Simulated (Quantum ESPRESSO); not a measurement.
# Infrared lines of CaC₂

CaC₂, orthorhombic, space group Immm (No. 71), a = 3.731 Å, b = 4.846 Å and c = 5.261 Å. The modes were computed with PBEsol in Quantum ESPRESSO (a plane-wave cutoff of 1116 eV and 8 × 8 × 8 k-points), at the computed lattice constants. Each line is drawn with a width of 6 cm⁻¹, chosen for the plot; the lines are those of transverse modes, and the longitudinal ones of polar modes lie higher.

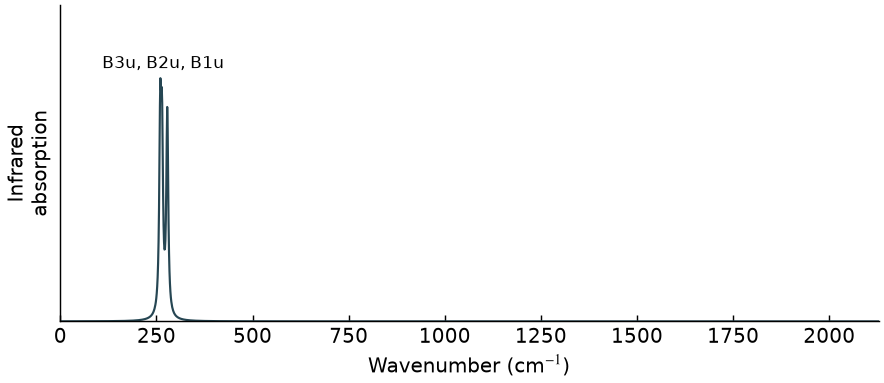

**At which wavenumber is the strongest infrared line?** 278.2 cm⁻¹.

**How many lines does the infrared spectrum show, counting those above 3 % of the strongest?** Three, although there are 6 optical modes at the zone centre.

```
frequency (cm⁻¹)  modes  symmetry  infrared (strongest = 100)
           221.0      1       B1g                           0
           259.9      1       B3u                          91
           264.5      1       B2u                          82
           278.2      1       B1u                         100
           315.0      1       B2g                           0
          1882.4      1        Ag                           0
```

The structure is taken as given: this run doesn't tell whether it is the form that the compound takes at room conditions.

Wall times in the study that this comes from, which may hold more runs than are used here (PBEsol, CaC2, 3 atoms, k-mesh 8×8×8, cutoff 82 Ry), on shared hosts:

| program | run | hardware | wall time |
| --- | --- | --- | --- |
| Quantum ESPRESSO's pw.x | SCF | 4 MPI ranks of Arm Neoverse V1 | 32 s |
| Quantum ESPRESSO's ph.x | phonons by linear response | 4 MPI ranks of Arm Neoverse V1 | 11 min |
| Quantum ESPRESSO's dynmat.x | zone-centre modes, IR and Raman | 1 thread of Arm Neoverse V1 | 0.46 s |

Each time is that of one step. Some steps read the files of earlier runs, which need not all be listed here.

[This study's Quantum ESPRESSO runs used version 7.5.]
